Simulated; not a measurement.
# Density of states and valence spectrum of LaIn₃

LaIn₃, cubic, space group Pm3̄m (No. 221), a = 4.774 Å. An LDA+U calculation by the program (a plane-wave cutoff of 420 eV and 8 × 8 × 8 k-points); the density of states was taken on 10 × 10 × 10 k-points. An effective U acts on La f (6 eV). Each shell's density of states is weighted with its atomic cross section and its angular factor (unpolarised light, analyser at 60°) and broadened (Gaussian of 0.45 eV, Lorentzian of 0.2 eV growing by 0.05 eV per eV of depth).

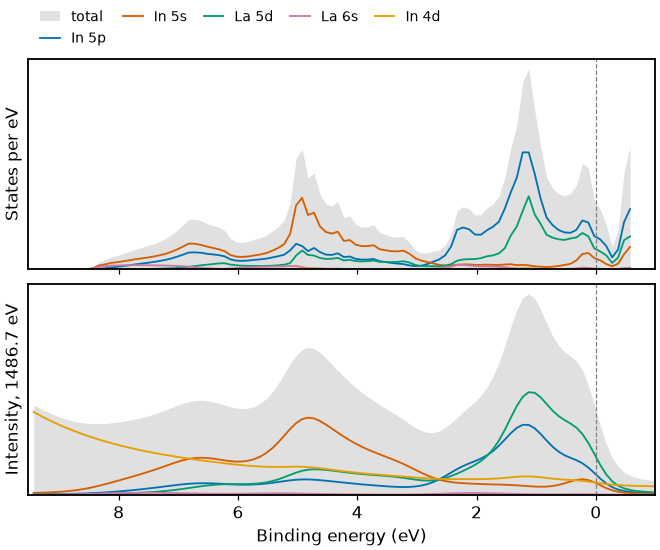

Of the filled states in the plot 43 % are In 5p, but they give 25 % of the intensity that these states yield at 1486.7 eV, since their cross section per electron is small. In the plot the spectrum peaks at 1.1 eV (La 5d, 50 %), 4.8 eV (In 5s, 52 %) and 6.6 eV (a mix, In 5s first with 39 %). Other strong lines lie outside the plot: In 4d at 14.2 eV and La 5p at 16.5 eV. Measured levels of such inner shells lie deeper. Spin–orbit coupling, left out here, splits the In 4d and La 5p lines. With the lifetime broadening chosen here, their tails reach into the plot and count in the shares.

The levels are Kohn–Sham ones, so measured peaks can lie elsewhere, and satellites and background are missing. Spin–orbit coupling is left out; with In it would split and shift some states.

Cost of the run (SCF, states at listed k-points, bands and DOS, LDA+U, LaIn3, 4 atoms, k-mesh 8×8×8, cutoff 420 eV, dense mesh 10×10×10): 6.4 s of wall time on 4 threads of Intel Xeon Platinum 8488C (Sapphire Rapids), shared host.
